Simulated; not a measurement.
# From density of states to photoemission: CH₃F

CH₃F, monoclinic, space group P2₁/c (No. 14), a = 3.960 Å, b = 7.502 Å, c = 6.831 Å and β = 112.7°. Calculated with the PBE functional (a plane-wave cutoff of 420 eV and 6 × 4 × 4 k-points); the density of states was taken on 10 × 6 × 6 k-points. Each shell's density of states is weighted with its atomic cross section and broadened (Gaussian of 0.2 eV, Lorentzian of 0.1 eV growing by 0.05 eV per eV of depth).

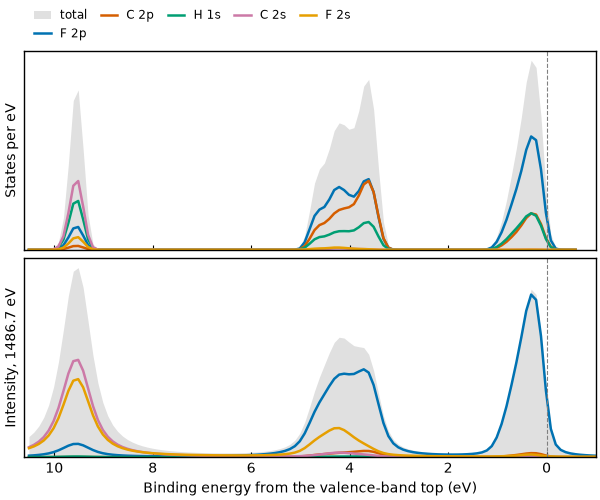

Of the filled states in the plot 24 % are C 2p, but they give 2 % of the intensity that these states yield at 1486.7 eV, since their cross section per electron is small. In the plot the spectrum peaks at 0.3 eV (F 2p, 95 %), 4.2 eV (F 2p, 68 %) and 9.5 eV (C 2s, 51 %). Another strong line lies outside the plot: F 2s at 22.1 eV.

Kohn–Sham levels stand in for ionisation energies here, which is an approximation.

Run time: 69 s on 2 threads of Arm Neoverse V2, shared host (SCF, bands and DOS, PBE, H3CF, 20 atoms, k-mesh 6×4×4, cutoff 420 eV, dense mesh 10×6×6).
